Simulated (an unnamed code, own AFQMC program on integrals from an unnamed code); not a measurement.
# RuN₂+ (doublet): quantum Monte Carlo beside coupled cluster at scale of all distances = 1.303, def2-SVP

Aim: compute RuN₂+ (doublet) with auxiliary-field quantum Monte Carlo on the same integrals as coupled cluster, and set the energies side by side.

The runs use the unnamed code, Gaussian basis, and an in-house AFQMC program on its integrals; all values are calculated; def2-SVP, frozen cores.

The runs, in order: PBE (unrestricted); CCSD(T) on UHF; r2SCAN (unrestricted); CCSDT(Q) on UHF; PBE0 (unrestricted); B3LYP (unrestricted); wB97M-V (unrestricted); B2PLYP (unrestricted); CCSD(T) on ROHF; CCSDT(Q) on ROHF; Phaseless AFQMC, CISD trial on ROHF.

9 further runs of the same task are left out: 1 for a known fault of the program, 8 that didn't finish. Runs told in other sessions of the task aren't counted.

### 1 The system

The geometry derives from a PBE0/def2-TZVP stationary point (not a proven minimum). All distances are scaled together. No spin-orbit coupling is included. Elements past krypton take def2 core potentials.

3 atoms, charge 1, spin multiplicity 2.

Atoms are counted from 1 here; the program's logs count them from 0.

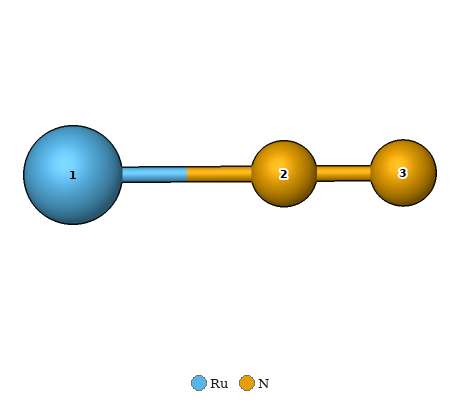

The structure; ruthenium blue, nitrogen amber; atoms are numbered from 1 in the order of the file.

As a file:

| atom | x (Å) | y (Å) | z (Å) |
| --- | --- | --- | --- |
| Ru1 | 0.00000 | 0.00000 | 2.16202 |
| N2 | 0.00000 | 0.00000 | -0.36710 |
| N3 | 0.00000 | 0.00000 | -1.79493 |

### 2 PBE (unrestricted)

in.yaml reads:

```yaml
crystal:
  periodic: [false, false, false]
  atoms:
    - {symbol: Ru, position_ang: [0.000000, 0.000000, 2.162024]}
    - {symbol: N, position_ang: [0.000000, 0.000000, -0.367099]}
    - {symbol: N, position_ang: [0.000000, 0.000000, -1.794926]}
basis:
  gaussian: {orbitals: def2-SVP}
total_charge: 1
magnetization: {spin_polarized: true, initial_magnetization: 1}
hamiltonian: {xc: {name: PBE}}
output: {orbitals: {seedname: orbitals}}
```

Run with:

```
$ dft run in.yaml --threads 1 --pin off --events-out ev --progress --plain --max-ram 8192MiB --backend cpu
```

The log of the run:

```text
Functional definition: PBE
  name "PBE"
  cite "Perdew, Burke & Ernzerhof, Phys. Rev. Lett. 77, 3865 (1996) doi:10.1103/PhysRevLett.77.3865"
  parent pbe
  parameter kappa = 0.804
  parameter beta = 0.06672455060314922
  exchange = pbe_x(kappa = kappa, mu = beta*pi^2/3)
  correlation = pbe_c(beta = beta)
643 factors; their error is unknown
mean field evaluation 1: about -5535.9128 eV, gradient 3.7e1 eV
mean field evaluation 2: about -5473.0595 eV, gradient 1.1e2 eV
mean field evaluation 4: about -5540.6602 eV, gradient 2.3e1 eV
mean field evaluation 8: about -5542.7652 eV, gradient 1.5e0 eV
mean field evaluation 16: about -5542.7453 eV, gradient 5.0e-2 eV
mean field evaluation 32: about -5542.9347 eV, gradient 2.3e-5 eV
mean field evaluation 64: about -5542.7238 eV, gradient 4.8e-3 eV
mean field evaluation 96: about -5542.9078 eV, gradient 6.9e-4 eV
mean field evaluation 128: about -5542.7536 eV, gradient 7.2e-2 eV
mean field evaluation 160: about -5542.8460 eV, gradient 5.8e-2 eV
mean field evaluation 192: about -5542.8578 eV, gradient 3.2e-1 eV
mean field -5542.93467443 eV, -203.6990921493 hartree, gradient 9.6e-6 eV, S^2 1.727256; 5 other end points of the search recorded, 0 dependent functions left out
reference -5542.93471947 eV, -203.6990938045 hartree; 15, 14 occupied and 44, 45 virtual orbitals, 643 factors
Total energy: -5542.93471947 eV, -203.6990938045 hartree
```

Wall time 19 s (1 thread of AMD EPYC 7R13 (Zen 3), shared host); peak memory 1.7 GiB.

From the report: ⟨S²⟩ of the determinant 1.727 (pure doublet: 0.75). The determinant of PBE (⟨S²⟩ 1.73) is far from a pure spin state, so its energy mixes those of several spin states; that is harmless only where they are near-degenerate.

### 3 CCSD(T) on UHF

Changes to in.yaml since step 2:

```diff
@@ -10,3 +10,2 @@
 magnetization: {spin_polarized: true, initial_magnetization: 1}
-hamiltonian: {xc: {name: PBE}}
-output: {orbitals: {seedname: orbitals}}
+correlation: {method: ccsd_t, electrons: outside_noble_gas, hamiltonian_folder: ham}
```

Run with:

```
$ dft run in.yaml --threads 1 --pin off --events-out ev --progress --plain --max-ram 24576MiB --backend cuda --devices 0, --max-vram 18GiB
```

The log of the run (excerpt; [...] marks lines left out):

```text
Functional definition: HF
  name "HF"
  cite "Fock, Z. Phys. 61, 126 (1930) doi:10.1007/BF01340294"
  parent pbe
[...]
618 factors; integrals over basis functions are off by at most 9.7e-4 eV
[...]
mean field -5512.12898804 eV, -202.5670040552 hartree, gradient 5.0e-6 eV, S^2 3.294915; 53 other end points of the search recorded, 0 dependent functions left out
determinant -5512.12898804 eV, -202.5670040552 hartree, with singles and doubles -5523.17060805 eV, -202.9727761065 hartree
determinant -5512.12483845 eV, -202.5668515605 hartree, with singles and doubles -5523.15669344 eV, -202.9722647537 hartree
determinant -5512.11734844 eV, -202.5665763080 hartree, with singles and doubles -5523.17248812 eV, -202.9728451975 hartree
determinant -5512.07624539 eV, -202.5650657985 hartree, with singles and doubles -5523.15225052 eV, -202.9721014794 hartree
[...]
determinant -5508.42284327 eV, -202.4308057471 hartree, with singles and doubles -5522.44306889 eV, -202.9460395354 hartree
determinant -5510.30349817 eV, -202.4999185400 hartree, with singles and doubles -5523.18637829 eV, -202.9733556518 hartree
determinant -5510.30349817 eV, -202.4999185400 hartree, with singles and doubles -5523.54056420 eV, -202.9863717439 hartree
6 core orbitals not correlated: weight in the atoms' cores, before any rotation towards them, 0.999 or more for the frozen orbitals, at most 0.000 for the correlated occupied ones
reference -5512.12898804 eV, -202.5670040552 hartree; 9, 8 occupied and 44, 45 virtual orbitals, 618 factors
second order -8.67874868 eV of doubles, -0.00000000 eV of singles
cycle   1  -11.29972035 eV  change    3.2e-6 eV  update   7.5e-6
perturbative correction -0.87643823 eV, -0.0322085110 hartree
WARN: the results are in doubt because among natural orbitals the method converges to other amplitudes
Total energy: -5524.30514662 eV, -203.0144696296 hartree
In doubt: among natural orbitals the method converges to other amplitudes
```

Wall time 40 s (1 × NVIDIA H100 80GB HBM3 with 1 thread of AMD EPYC 7R13 (Zen 3), shared host); peak host memory 1.7 GiB.

From the report: ⟨S²⟩ of the determinant 3.295 (pure doublet: 0.75); correlation -12.1762 eV; T1 0.097; largest double amplitude 0.30. The determinant of CCSD(T) (⟨S²⟩ 3.29) is far from a pure spin state, so its energy mixes those of several spin states; high orders of coupled cluster remove much of that, low ones don't. Mind the lines of doubt at the end of the log.

This run also writes the integrals to the folder ham.

### 4 r2SCAN (unrestricted)

Changes to in.yaml since step 3:

```diff
@@ -10,2 +10,2 @@
 magnetization: {spin_polarized: true, initial_magnetization: 1}
-correlation: {method: ccsd_t, electrons: outside_noble_gas, hamiltonian_folder: ham}
+hamiltonian: {xc: {name: r2SCAN}}
```

Run with:

```
$ dft run in.yaml --threads 1 --pin off --events-out ev --progress --plain --max-ram 8192MiB --backend cpu
```

The log of the run (excerpt; [...] marks lines left out):

```text
Functional definition: r2SCAN
  name "r2SCAN"
  cite "Furness, Kaplan, Ning, Perdew & Sun, J. Phys. Chem. Lett. 11, 8208 (2020) doi:10.1021/acs.jpclett.0c02405"
  cite "Furness, Kaplan, Ning, Perdew & Sun, J. Phys. Chem. Lett. 11, 9248 (2020) doi:10.1021/acs.jpclett.0c03077"
  parent r2scan
[...]
643 factors; their error is unknown
[...]
mean field -5544.55039410 eV, -203.7584687518 hartree, gradient 5.0e-6 eV, S^2 2.032480; 13 other end points of the search recorded, 0 dependent functions left out
reference -5544.55040983 eV, -203.7584693300 hartree; 15, 14 occupied and 44, 45 virtual orbitals, 643 factors
Total energy: -5544.55040983 eV, -203.7584693300 hartree
```

Wall time 64 s (1 thread of AMD EPYC 7R13 (Zen 3), shared host); peak memory 1.7 GiB.

From the report: ⟨S²⟩ of the determinant 2.032 (pure doublet: 0.75). The determinant of r2SCAN (⟨S²⟩ 2.03) is far from a pure spin state, so its energy mixes those of several spin states; that is harmless only where they are near-degenerate.

### 5 CCSDT(Q) on UHF

Changes to in.yaml since step 4:

```diff
@@ -10,2 +10,2 @@
 magnetization: {spin_polarized: true, initial_magnetization: 1}
-hamiltonian: {xc: {name: r2SCAN}}
+correlation: {method: ccsdt_q, electrons: outside_noble_gas}
```

Run with:

```
$ dft run in.yaml --threads 1 --pin off --events-out ev --progress --plain --max-ram 24576MiB --backend cuda --devices 0, --max-vram 18GiB
```

The log of the run (excerpt; [...] marks lines left out):

```text
Functional definition: HF
  name "HF"
  cite "Fock, Z. Phys. 61, 126 (1930) doi:10.1007/BF01340294"
  parent pbe
[...]
1059 factors; integrals over basis functions are off by at most 2.0e-7 eV
[...]
mean field -5512.12915458 eV, -202.5670101753 hartree, gradient 2.8e-6 eV, S^2 3.294906; 54 other end points of the search recorded, 0 dependent functions left out
determinant -5512.12915458 eV, -202.5670101753 hartree, with singles and doubles -5523.17077187 eV, -202.9727821265 hartree
determinant -5512.12500114 eV, -202.5668575395 hartree, with singles and doubles -5523.15685161 eV, -202.9722705667 hartree
determinant -5512.11750057 eV, -202.5665818985 hartree, with singles and doubles -5523.17264378 eV, -202.9728509181 hartree
determinant -5512.07641165 eV, -202.5650719084 hartree, with singles and doubles -5523.15241199 eV, -202.9721074136 hartree
[...]
determinant -5510.30368336 eV, -202.4999253456 hartree, with singles and doubles -5523.18653653 eV, -202.9733614672 hartree
determinant -5510.30368336 eV, -202.4999253456 hartree, with singles and doubles -5523.54072395 eV, -202.9863776146 hartree
6 core orbitals not correlated: weight in the atoms' cores, before any rotation towards them, 0.999 or more for the frozen orbitals, at most 0.000 for the correlated occupied ones
reference -5512.12915458 eV, -202.5670101753 hartree; 9, 8 occupied and 44, 45 virtual orbitals, 1059 factors
second order -8.67875877 eV of doubles, -0.00000000 eV of singles
cycle   1  -9.30362941 eV  change   -6.2e-1 eV  update   1.3e-1
[...]
cycle  31  -12.53411449 eV  change    1.5e-6 eV  update   1.4e-6
perturbative correction -0.19547354 eV, -0.0071835200 hartree
WARN: the results are in doubt because among natural orbitals full CI differs from the method by +1.660 eV
Total energy: -5524.85874261 eV, -203.0348139071 hartree
In doubt: among natural orbitals full CI differs from the method by +1.660 eV
```

Run time: 58 s. Hardware: 1 × NVIDIA H100 80GB HBM3 with 1 thread of AMD EPYC 7R13 (Zen 3), shared host; peak host memory 1.7 GiB.

From the report: ⟨S²⟩ of the determinant 3.295 (pure doublet: 0.75); correlation -12.7296 eV; T1 0.130; largest double amplitude 0.58. The determinant of CCSDT(Q) (⟨S²⟩ 3.29) is far from a pure spin state, so its energy mixes those of several spin states; high orders of coupled cluster remove much of that, low ones don't. Mind the lines of doubt at the end of the log.

### 6 PBE0 (unrestricted)

Changes to in.yaml since step 5:

```diff
@@ -10,2 +10,3 @@
 magnetization: {spin_polarized: true, initial_magnetization: 1}
-correlation: {method: ccsdt_q, electrons: outside_noble_gas}
+hamiltonian: {xc: {name: PBE0}}
+output: {orbitals: {seedname: orbitals}}
```

Run with:

```
$ dft run in.yaml --threads 1 --pin off --events-out ev --progress --plain --max-ram 8192MiB --backend cpu
```

The log of the run (excerpt; [...] marks lines left out):

```text
Functional definition: PBE0
  name "PBE0"
  cite "Adamo & Barone, J. Chem. Phys. 110, 6158 (1999) doi:10.1063/1.478522"
  cite "Perdew, Burke & Ernzerhof, Phys. Rev. Lett. 77, 3865 (1996) doi:10.1103/PhysRevLett.77.3865"
  parent pbe
[...]
618 factors; integrals over basis functions are off by at most 9.7e-4 eV
[...]
mean field -5541.46622892 eV, -203.6451277721 hartree, gradient 4.2e-6 eV, S^2 2.191438; 18 other end points of the search recorded, 0 dependent functions left out
reference -5541.46626124 eV, -203.6451289598 hartree; 15, 14 occupied and 44, 45 virtual orbitals, 618 factors
Total energy: -5541.46626124 eV, -203.6451289598 hartree
```

Wall time 35 s (1 thread of AMD EPYC 7R13 (Zen 3), shared host); peak memory 1.7 GiB.

From the report: ⟨S²⟩ of the determinant 2.191 (pure doublet: 0.75). The determinant of PBE0 (⟨S²⟩ 2.19) is far from a pure spin state, so its energy mixes those of several spin states; that is harmless only where they are near-degenerate.

### 7 B3LYP (unrestricted)

Changes to in.yaml since step 6:

```diff
@@ -10,3 +10,2 @@
 magnetization: {spin_polarized: true, initial_magnetization: 1}
-hamiltonian: {xc: {name: PBE0}}
-output: {orbitals: {seedname: orbitals}}
+hamiltonian: {xc: {name: B3LYP}}
```

The command is unchanged.

The log of the run (excerpt; [...] marks lines left out):

```text
Functional definition: B3LYP
  name "B3LYP"
  cite "Stephens, Devlin, Chabalowski & Frisch, J. Phys. Chem. 98, 11623 (1994) doi:10.1021/j100096a001"
  cite "Becke, Phys. Rev. A 38, 3098 (1988) doi:10.1103/PhysRevA.38.3098"
  cite "Lee, Yang & Parr, Phys. Rev. B 37, 785 (1988) doi:10.1103/PhysRevB.37.785"
  cite "Vosko, Wilk & Nusair, Can. J. Phys. 58, 1200 (1980) doi:10.1139/p80-159"
[...]
618 factors; integrals over basis functions are off by at most 9.7e-4 eV
[...]
mean field -5546.21358732 eV, -203.8195899753 hartree, gradient 9.1e-6 eV, S^2 1.971270; 9 other end points of the search recorded, 0 dependent functions left out
reference -5546.21380669 eV, -203.8195980372 hartree; 15, 14 occupied and 44, 45 virtual orbitals, 618 factors
Total energy: -5546.21380669 eV, -203.8195980372 hartree
```

Run time: 14 s. Hardware: 1 thread of AMD EPYC 7R13 (Zen 3), shared host; peak memory 1.7 GiB.

From the report: ⟨S²⟩ of the determinant 1.971 (pure doublet: 0.75). The determinant of B3LYP (⟨S²⟩ 1.97) is far from a pure spin state, so its energy mixes those of several spin states; that is harmless only where they are near-degenerate.

[end of part 1 of 2]
